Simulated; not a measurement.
## FeGe$_{2}$: geometry relaxation (part 1 of 2)

- system: FeGe$_{2}$ (I4/mcm, 6 atoms in the cell)
- method: DFT PBE, scalar-relativistic, plane waves, PAW, spin-polarised

The structure derives from a Materials Project entry. Figures and captions count atoms from 1; the log counts them from 0 in places.

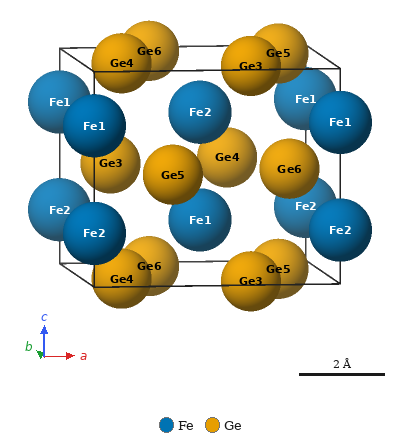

Fig. 1: The input geometry (spheres-only view of the cell 2 times as large as that of the calculation, set on its symmetry axes, seen at an oblique angle; atoms are numbered from 1 in the order of the input).

**The input**
```yaml
crystal:
  lattice:
    - [-2.9317146348, 2.9317146348, 2.553420638]
    - [2.9317146348, -2.9317146348, 2.553420638]
    - [2.9317146348, 2.9317146348, -2.553420638]
  atoms:
    - { symbol: Fe, position: [0.75, 0.75, 0.0], spin: 1.17 }
    - { symbol: Fe, position: [0.25, 0.25, 0.0], spin: -1.17 }
    - { symbol: Ge, position: [0.1586234507, 0.6586234507, 0.8172469014] }
    - { symbol: Ge, position: [0.3413765493, 0.1586234507, 0.5] }
    - { symbol: Ge, position: [0.6586234507, 0.8413765493, 0.5] }
    - { symbol: Ge, position: [0.8413765493, 0.3413765493, 0.1827530986] }
basis:
  ecutwfc: 420
  ecutrho_ratio: 4
kpoints:
  mp_grid: { grid: [10, 10, 10] }
hamiltonian:
  xc: pbe
scf:
  occupations: { method: gaussian, width: 0.05 }
output:
  forces: true
  stress: true
  eigenvalues: true
  populations: true
magnetization:
  spin_polarized: true
relax:
  f_tol: 0.01
  max_steps: 40
  cell: { stress_tol: 0.1, fix: [volume] }
```

Hardware: 4 threads of Arm Neoverse V1, 24 GiB of memory available, shared host.

Run as:
```bash
dft run input.yaml --threads 4 --pin off --max-ram 10240MiB --backend cpu --events-out ev --progress --plain --runs-dir out
```

**Log**
```
Engine: dft, aarch64-unknown-linux-gnu
Pseudopotentials: kind: paw
Pseudopotential: Fe, paw, valence charge 16, recommended cutoff 420 eV (normal), Fe.paw
Pseudopotential: Ge, paw, valence charge 14, recommended cutoff 420 eV (normal), Ge.paw
Functional definition: PBE
  parameter kappa = 0.804
  parameter beta = 0.06672455060314922
  exchange = pbe_x(kappa = kappa, mu = beta*pi^2/3)
  correlation = pbe_c(beta = beta)
Crystal: 6 atoms, lattice volume = 87.786 Å³
Basis set: ecut = 420 eV, 1697 PW (Γ), exchange–correlation on 72×72×72 points (8 copies of the dense FFT grid, shifted against one another)
Bands: 55, of which v1, the nominal top of the filled ones, is band 44 counted from 1 (43 counted from 0)
Symmetry: 8 space group operations
Space group: I422 (ITA 97), of the structure as read, at distance tolerance 4.4e-5 Å
Magnetic group: BNS 140.549 (UNI 1209), of the structure as read, at distance tolerance 4.4e-5 Å
k-points: 102 of 1000 (time reversal used)
Non-local potential: Fe, projectors of the file, l = 0: 3, l = 1: 2, l = 2: 3, l = 3: 1
Non-local potential: Ge, projectors of the file, l = 0: 2, l = 1: 2, l = 2: 3, l = 3: 1
PAW form: soft (Blöchl's): semilocal exchange-correlation on the pseudo side does not see the compensation charge
PAW one-centre angular grid: Fe, 590 points (default); XC on 64 Gauss nodes
PAW one-centre angular grid: Ge, 590 points (default); XC on 64 Gauss nodes
Initial density: superposition of atomic densities (chi_scale 0.1, normalization cell)
Starting moments: Σ|m| = 2.34 μB on 2 of 6 sites
Starting magnetic order: antiferromagnet; an inversion exchanges its spin sublattices: spin-degenerate at every k-point
Initial wavefunctions: pseudopotential atomic-orbital guess
Functional: x = pbe(κ = 0.804, μ = 0.2195149727645171), c = pbe(β = 0.06672455060314922)
iter 1 solved again at ethr=1.84e-3 eV; its pass at ethr=3.10e-3 eV (dr2=1.62e0 eV) is discarded
SCF iter   1: F=—  HF=-26138.877257 eV  |F-HF|=—  |Δ(HF+E_count)|=         —  Δρ=2.44e-2 (↑2.44e-2 ↓2.44e-2)  dr2=1.63e0  dr2_m=5.70e-2  M=-0.000 μB ∫|m|=2.555 μB  β_m=0.30  ethr=1.84e-3  ⟨swp⟩=1.8  Hψ=47578  notcnv=0
Mixer restart at iter 1: flushing history
preconditioner: auto → Kerker (q_TF=auto, 2.729 Å⁻¹)  [metal: Δε(μ)=0.004 eV  Ē_g=18.437 eV  σ=0.050 eV  W_gap=0.05  n_scr=34 (ndim 8)  ℏωp=33.6 eV  f_vac=0.000  D(μ)=6.65/eV (n_scr^D=70)]
spin=Collinear: Kerker preconditioning applied to the charge; magnetization (m = ρ↑ − ρ↓) channel mixes plain (no charge-response kernel on spin).
SCF iter   2: F=—  HF=-26139.134101 eV  |F-HF|=—  |Δ(HF+E_count)|=   2.57e-1  Δρ=1.70e-2 (↑1.70e-2 ↓1.70e-2)  dr2=1.72e0  dr2_m=4.07e-2  M=0.000 μB ∫|m|=2.589 μB  β_m=0.48  ethr=1.84e-3  ⟨swp⟩=2.0  Hψ=13348  notcnv=0
SCF iter   3: F=—  HF=-26140.338283 eV  |F-HF|=—  |Δ(HF+E_count)|=    1.20e0  Δρ=1.48e-2 (↑1.48e-2 ↓1.48e-2)  dr2=1.72e0  dr2_m=1.40e-2  M=0.000 μB ∫|m|=2.605 μB  β_m=0.64  ethr=1.84e-3  ⟨swp⟩=2.1  Hψ=13584  notcnv=0  defer=2
SCF iter   4: F=—  HF=-26141.066823 eV  |F-HF|=—  |Δ(HF+E_count)|=   7.29e-1  Δρ=6.17e-3 (↑6.17e-3 ↓6.17e-3)  dr2=4.03e-1  dr2_m=4.51e-4  M=-0.000 μB ∫|m|=2.593 μB  β_m=0.74  ethr=1.84e-3  ⟨swp⟩=2.2  Hψ=16444  notcnv=0  defer=912
SCF iter   5: F=—  HF=-26140.812096 eV  |F-HF|=—  |Δ(HF+E_count)|=   2.55e-1  Δρ=1.22e-2 (↑1.22e-2 ↓1.22e-2)  dr2=4.78e-1  dr2_m=1.00e-3  M=-0.000 μB ∫|m|=2.577 μB  β_m=0.87  ethr=4.58e-4  ⟨swp⟩=2.9  Hψ=17976  notcnv=0  defer=936
SCF iter   6: F=—  HF=-26140.993513 eV  |F-HF|=—  |Δ(HF+E_count)|=   1.81e-1  Δρ=1.09e-2 (↑1.09e-2 ↓1.09e-2)  dr2=4.07e-1  dr2_m=1.04e-4  M=-0.000 μB ∫|m|=2.599 μB  β_m=0.93  ethr=4.58e-4  ⟨swp⟩=2.0  Hψ=13162  notcnv=0  defer=932
SCF iter   7: F=—  HF=-26141.000868 eV  |F-HF|=—  |Δ(HF+E_count)|=         —  Δρ=4.33e-3 (↑4.33e-3 ↓4.32e-3)  dr2=4.54e-2  dr2_m=5.70e-3  M=0.000 μB ∫|m|=2.711 μB  β_m=0.93  ethr=4.58e-4  ⟨swp⟩=2.0  Hψ=14364  notcnv=0  defer=916
Mixer restart at iter 7: flushing history
SCF iter   8: F=—  HF=-26141.013119 eV  |F-HF|=—  |Δ(HF+E_count)|=   1.23e-2  Δρ=5.71e-3 (↑5.69e-3 ↓5.71e-3)  dr2=4.52e-2  dr2_m=7.46e-3  M=0.000 μB ∫|m|=2.797 μB  β_m=0.75  ethr=5.16e-5  ⟨swp⟩=2.1  Hψ=22991  notcnv=0  defer=886
SCF iter   9: F=—  HF=-26141.002111 eV  |F-HF|=—  |Δ(HF+E_count)|=   1.10e-2  Δρ=1.35e-3 (↑1.35e-3 ↓1.35e-3)  dr2=3.57e-3  dr2_m=9.87e-4  M=0.000 μB ∫|m|=2.783 μB  β_m=0.83  ethr=5.13e-5  ⟨swp⟩=2.0  Hψ=21570  notcnv=0  defer=894
SCF iter  10: F=—  HF=-26141.001702 eV  |F-HF|=—  |Δ(HF+E_count)|=   4.09e-4  Δρ=7.59e-4 (↑7.59e-4 ↓7.53e-4)  dr2=1.47e-3  dr2_m=3.27e-5  M=0.000 μB ∫|m|=2.801 μB  β_m=0.87  ethr=4.06e-6  ⟨swp⟩=2.0  Hψ=14312  notcnv=0  defer=894
SCF iter  11: F=—  HF=-26141.001777 eV  |F-HF|=—  |Δ(HF+E_count)|=   7.44e-5  Δρ=5.72e-4 (↑5.72e-4 ↓5.55e-4)  dr2=8.11e-4  dr2_m=1.58e-5  M=0.001 μB ∫|m|=2.802 μB  β_m=0.71  ethr=1.67e-6  ⟨swp⟩=2.0  Hψ=18489  notcnv=0  defer=894
SCF iter  12: F=—  HF=-26141.001658 eV  |F-HF|=—  |Δ(HF+E_count)|=   1.18e-4  Δρ=1.65e-4 (↑1.65e-4 ↓1.49e-4)  dr2=5.47e-5  dr2_m=5.02e-6  M=0.001 μB ∫|m|=2.799 μB  β_m=0.74  ethr=9.22e-7  ⟨swp⟩=2.0  Hψ=13088  notcnv=0  defer=894
SCF iter  13: F=—  HF=-26141.001648 eV  |F-HF|=—  |Δ(HF+E_count)|=   9.78e-6  Δρ=8.59e-5 (↑8.59e-5 ↓4.03e-5)  dr2=2.17e-6  dr2_m=3.08e-6  M=0.003 μB ∫|m|=2.802 μB  β_m=0.87  ethr=6.22e-8  ⟨swp⟩=2.0  Hψ=13530  notcnv=0  defer=894
SCF iter  14: F=—  HF=-26141.001649 eV  |F-HF|=—  |Δ(HF+E_count)|=   5.80e-7  Δρ=1.02e-4 (↑1.02e-4 ↓8.69e-5)  dr2=9.80e-7  dr2_m=7.08e-6  M=0.005 μB ∫|m|=2.802 μB  β_m=0.87  ethr=2.47e-9  ⟨swp⟩=2.0  Hψ=20104  notcnv=0  defer=894
SCF iter  15: F=—  HF=-26141.001653 eV  |F-HF|=—  |Δ(HF+E_count)|=   3.99e-6  Δρ=1.90e-4 (↑1.90e-4 ↓1.83e-4)  dr2=1.11e-6  dr2_m=2.74e-5  M=0.009 μB ∫|m|=2.802 μB  β_m=0.71  ethr=1.11e-9  ⟨swp⟩=2.0  Hψ=20147  notcnv=0  defer=894  recentre
SCF iter  16: F=—  HF=-26141.001648 eV  |F-HF|=—  |Δ(HF+E_count)|=   5.23e-6  Δρ=2.62e-5 (↑2.62e-5 ↓8.63e-6)  dr2=7.73e-7  dr2_m=1.69e-7  M=0.001 μB ∫|m|=2.803 μB  β_m=0.86  ethr=1.11e-9  ⟨swp⟩=2.0  Hψ=20023  notcnv=0  defer=894
SCF iter  17: F=—  HF=-26141.001648 eV  |F-HF|=—  |Δ(HF+E_count)|=   3.91e-8  Δρ=1.93e-5 (↑1.87e-5 ↓1.93e-5)  dr2=2.29e-8  dr2_m=2.87e-7  M=0.001 μB ∫|m|=2.802 μB  β_m=0.81  ethr=8.78e-10  ⟨swp⟩=2.0  Hψ=13403  notcnv=0  defer=894
SCF iter  18: F=—  HF=-26141.001648 eV  |F-HF|=—  |Δ(HF+E_count)|=   5.03e-8  Δρ=7.59e-7 (↑6.70e-7 ↓7.59e-7)  dr2=1.19e-9  dr2_m=1.22e-10  M=0.000 μB ∫|m|=2.802 μB  β_m=0.89  ethr=2.61e-11  ⟨swp⟩=2.0  Hψ=16482  notcnv=0  defer=894
SCF iter  19: F=-26141.001648 eV  HF=-26141.001648 eV  |F-HF|=3.96e-8  |Δ(HF+E_count)|=   3.41e-9  Δρ=3.98e-6 (↑3.98e-6 ↓2.36e-6)  dr2=4.09e-8  dr2_m=6.60e-10  M=-0.000 μB ∫|m|=2.802 μB  ethr=1.35e-12  ⟨swp⟩=6.2  Hψ=43873  notcnv=0
The SCF converged. Along the directions that its mixing steps explored, a Ritz value of the dielectric operator 1 − χ₀K read negative at each of the last 4 readings (its real part and the size of its imaginary part sum to between -1.8 and -1.7).
SCF 1 converged in 19 iterations: F = -26141.001648 eV  dr2 = 4.09e-8
  greatest PAW one-centre occupation: 1.001 electrons in one spin orbital (limit 2), on the Fe atom at site 1 (counted from 0), in its partial waves of l = 1
relax step   1: F+E_penalty+E_count = -26141.00164770 eV  Δ(F+E_penalty+E_count) = +0.000e0 eV  max|allowed force component| = 8.289e-3 eV/Å  Δτ_max = 0.0000 Å  P = -2.153 GPa  Ω = 87.786 Å³  fix = [volume]  reactions: volume -2.153 GPa  (19 SCF iters, dr2 threshold 1.00e-7 eV, accepted)
Initial density: handed on by an earlier stage of this run
Starting moments: Σ|m| = 2.34 μB on 2 of 6 sites; this step starts from the density that it was given
Initial wavefunctions: those handed on with the density
iter 1 solved again at ethr=4.70e-9 eV; its pass at ethr=3.10e-3 eV (dr2=4.14e-6 eV) is discarded
SCF iter   1: F=—  HF=-26141.001722 eV  |F-HF|=—  |Δ(HF+E_count)|=         —  Δρ=7.87e-5 (↑7.87e-5 ↓7.85e-5)  dr2=5.23e-6  dr2_m=2.67e-6  M=0.000 μB ∫|m|=2.804 μB  β_m=0.65  ethr=4.70e-9  ⟨swp⟩=2.8  Hψ=43588  notcnv=0
preconditioner: auto → Kerker (q_TF=auto, 2.551 Å⁻¹)  [metal: Δε(μ)=0.016 eV  Ē_g=18.949 eV  σ=0.050 eV  W_gap=0.18  n_scr=18 (ndim 8)  ℏωp=33.6 eV  f_vac=0.000  D(μ)=5.38/eV (n_scr^D=54)]
spin=Collinear: Kerker preconditioning applied to the charge; magnetization (m = ρ↑ − ρ↓) channel mixes plain (no charge-response kernel on spin).
SCF iter   2: F=—  HF=-26141.001722 eV  |F-HF|=—  |Δ(HF+E_count)|=   6.52e-7  Δρ=4.52e-5 (↑4.52e-5 ↓4.52e-5)  dr2=1.75e-6  dr2_m=1.08e-6  M=0.000 μB ∫|m|=2.804 μB  β_m=0.65  ethr=4.70e-9  ⟨swp⟩=2.0  Hψ=13708  notcnv=0
SCF iter   3: F=—  HF=-26141.001723 eV  |F-HF|=—  |Δ(HF+E_count)|=   4.03e-7  Δρ=1.27e-5 (↑1.16e-5 ↓1.27e-5)  dr2=2.32e-7  dr2_m=1.92e-8  M=0.000 μB ∫|m|=2.805 μB  β_m=0.59  ethr=1.98e-9  ⟨swp⟩=2.0  Hψ=19849  notcnv=0
SCF iter   4: F=—  HF=-26141.001723 eV  |F-HF|=—  |Δ(HF+E_count)|=   1.38e-7  Δρ=5.53e-6 (↑5.53e-6 ↓5.01e-6)  dr2=1.35e-7  dr2_m=3.25e-9  M=0.000 μB ∫|m|=2.805 μB  β_m=0.74  ethr=2.64e-10  ⟨swp⟩=2.0  Hψ=20116  notcnv=0
SCF iter   5: F=—  HF=-26141.001723 eV  |F-HF|=—  |Δ(HF+E_count)|=   2.56e-8  Δρ=2.77e-6 (↑1.71e-6 ↓2.77e-6)  dr2=1.25e-8  dr2_m=1.57e-9  M=0.000 μB ∫|m|=2.805 μB  β_m=0.86  ethr=1.54e-10  ⟨swp⟩=2.0  Hψ=13834  notcnv=0
SCF iter   6: F=—  HF=-26141.001723 eV  |F-HF|=—  |Δ(HF+E_count)|=   4.39e-9  Δρ=7.03e-6 (↑4.84e-6 ↓7.03e-6)  dr2=4.43e-9  dr2_m=2.77e-8  M=0.000 μB ∫|m|=2.805 μB  β_m=0.86  ethr=1.42e-11  ⟨swp⟩=2.1  Hψ=17673  notcnv=0
SCF iter   7: F=—  HF=-26141.001723 eV  |F-HF|=—  |Δ(HF+E_count)|=   6.54e-9  Δρ=9.20e-6 (↑7.12e-6 ↓9.20e-6)  dr2=4.93e-9  dr2_m=5.31e-8  M=0.000 μB ∫|m|=2.805 μB  β_m=0.87  ethr=5.03e-12  ⟨swp⟩=2.3  Hψ=16170  notcnv=0
SCF iter   8: F=—  HF=-26141.001723 eV  |F-HF|=—  |Δ(HF+E_count)|=   1.02e-8  Δρ=4.87e-6 (↑2.55e-6 ↓4.87e-6)  dr2=5.34e-9  dr2_m=1.08e-8  M=0.000 μB ∫|m|=2.805 μB  β_m=0.93  ethr=5.03e-12  ⟨swp⟩=1.5  Hψ=12288  notcnv=0
SCF iter   9: F=—  HF=-26141.001723 eV  |F-HF|=—  |Δ(HF+E_count)|=   2.22e-9  Δρ=1.75e-6 (↑1.68e-6 ↓1.75e-6)  dr2=1.88e-9  dr2_m=1.92e-9  M=0.000 μB ∫|m|=2.805 μB  β_m=0.97  ethr=5.03e-12  ⟨swp⟩=2.0  Hψ=20072  notcnv=0
SCF iter  10: F=—  HF=-26141.001723 eV  |F-HF|=—  |Δ(HF+E_count)|=   1.87e-9  Δρ=1.20e-6 (↑6.62e-7 ↓1.20e-6)  dr2=6.59e-10  dr2_m=5.63e-10  M=0.000 μB ∫|m|=2.805 μB  β_m=0.98  ethr=2.14e-12  ⟨swp⟩=2.0  Hψ=20159  notcnv=0
SCF iter  11: F=—  HF=-26141.001723 eV  |F-HF|=—  |Δ(HF+E_count)|=   1.31e-9  Δρ=3.42e-6 (↑3.42e-6 ↓2.92e-6)  dr2=4.27e-10  dr2_m=8.04e-9  M=0.000 μB ∫|m|=2.805 μB  β_m=0.88  ethr=1.00e-12  ⟨swp⟩=2.6  Hψ=20847  notcnv=0  recentre
SCF iter  12: F=—  HF=-26141.001723 eV  |F-HF|=—  |Δ(HF+E_count)|=  9.82e-10  Δρ=4.82e-7 (↑4.09e-7 ↓4.82e-7)  dr2=3.52e-10  dr2_m=7.93e-11  M=0.000 μB ∫|m|=2.805 μB  β_m=0.76  ethr=1.00e-12  ⟨swp⟩=2.2  Hψ=20356  notcnv=0
SCF iter  13: F=—  HF=-26141.001723 eV  |F-HF|=—  |Δ(HF+E_count)|=  1.60e-10  Δρ=1.36e-7 (↑3.42e-8 ↓1.36e-7)  dr2=1.35e-11  dr2_m=4.34e-12  M=0.000 μB ∫|m|=2.805 μB  β_m=0.88  ethr=1.00e-12  ⟨swp⟩=2.0  Hψ=16189  notcnv=0
SCF iter  14: F=—  HF=-26141.001723 eV  |F-HF|=—  |Δ(HF+E_count)|=  1.46e-11  Δρ=3.25e-7 (↑3.25e-7 ↓2.38e-7)  dr2=3.03e-10  dr2_m=7.69e-12  M=0.000 μB ∫|m|=2.805 μB  β_m=0.90  ethr=1.00e-12  ⟨swp⟩=1.0  Hψ=11220  notcnv=0
SCF iter  15: F=-26141.001723 eV  HF=-26141.001723 eV  |F-HF|=1.82e-11  |Δ(HF+E_count)|=  7.28e-12  Δρ=6.19e-8 (↑6.07e-8 ↓6.19e-8)  dr2=1.35e-11  dr2_m=3.40e-13  M=-0.000 μB ∫|m|=2.805 μB  ethr=1.00e-12  ⟨swp⟩=2.0  Hψ=25461  notcnv=0
The SCF converged. Along the directions that its mixing steps explored, a Ritz value of the dielectric operator 1 − χ₀K read negative at each of the last 4 readings (its real part and the size of its imaginary part sum to between -1.3 and -1.2).
SCF 2 converged in 15 iterations: F = -26141.001723 eV  dr2 = 1.35e-11
  greatest PAW one-centre occupation: 1.001 electrons in one spin orbital (limit 2), on the Fe atom at site 0 (counted from 0), in its partial waves of l = 1
relax step   2: F+E_penalty+E_count = -26141.00172256 eV  Δ(F+E_penalty+E_count) = -7.486e-5 eV  max|allowed force component| = 1.359e-3 eV/Å  Δτ_max = 0.0010 Å  P = -2.143 GPa  Ω = 87.786 Å³  energy of the carried Pulay correction = +1.300e-6 eV  fix = [volume]  reactions: volume -2.143 GPa  (15 SCF iters, accepted)
Initial wavefunctions: pseudopotential atomic-orbital guess (no wavefunctions were taken with the density)
iter 1 solved again at ethr=1.56e-8 eV; its pass at ethr=3.10e-3 eV (dr2=1.37e-5 eV) is discarded
SCF iter   1: F=—  HF=-26141.001724 eV  |F-HF|=—  |Δ(HF+E_count)|=         —  Δρ=5.79e-7 (↑5.36e-7 ↓5.79e-7)  dr2=1.63e-10  dr2_m=1.43e-11  M=-0.000 μB ∫|m|=2.805 μB  β_m=0.65  ethr=1.56e-8  ⟨swp⟩=3.7  Hψ=69539  notcnv=0
eigensolver tolerance schedule: the retry pair's looser diagonalisation over-reported the residual by 84291.40 of it (diagonalisation noise at 0.74 of the residual, at the tolerance the schedule requests for it); recorded, not acted on — ethr = c·dr2/N_el stays at c = 1.0e-1
preconditioner: auto → Kerker (q_TF=auto, 2.551 Å⁻¹)  [metal: Δε(μ)=0.016 eV  Ē_g=18.949 eV  σ=0.050 eV  W_gap=0.17  n_scr=18 (ndim 8)  ℏωp=33.6 eV  f_vac=0.000  D(μ)=5.38/eV (n_scr^D=54)]
spin=Collinear: Kerker preconditioning applied to the charge; magnetization (m = ρ↑ − ρ↓) channel mixes plain (no charge-response kernel on spin).
SCF iter   2: F=—  HF=-26141.001722 eV  |F-HF|=—  |Δ(HF+E_count)|=   1.93e-6  Δρ=3.95e-7 (↑3.95e-7 ↓2.95e-7)  dr2=1.46e-10  dr2_m=1.77e-11  M=-0.000 μB ∫|m|=2.805 μB  β_m=0.49  ethr=1.00e-12  ⟨swp⟩=2.6  Hψ=22356  notcnv=0
SCF iter   3: F=-26141.001722 eV  HF=-26141.001722 eV  |F-HF|=3.64e-12  |Δ(HF+E_count)|=  1.82e-11  Δρ=1.45e-7 (↑1.18e-7 ↓1.45e-7)  dr2=2.07e-11  dr2_m=1.59e-12  M=-0.000 μB ∫|m|=2.805 μB  ethr=1.00e-12  ⟨swp⟩=2.8  Hψ=34142  notcnv=0
SCF 3 converged in 3 iterations: F = -26141.001722 eV  dr2 = 2.07e-11
relax step   3: F+E_penalty+E_count = -26141.00172157 eV  Δ(F+E_penalty+E_count) = +9.873e-7 eV  max|allowed force component| = 1.360e-3 eV/Å  Δτ_max = 0.0000 Å  P = -2.143 GPa  Ω = 87.786 Å³  fix = [volume]  reactions: volume -2.143 GPa  stress off target by 3.67e-2 GPa on what of the cell is left free  SCF on the basis re-selected at this cell (its energy is not comparable with the rows above)  (3 SCF iters)
```

The PBE fixed-volume relaxation behind this (6 atoms in its input) took 2.7 min on 4 threads of Arm Neoverse V1. The machine was shared, and the program was a development build.
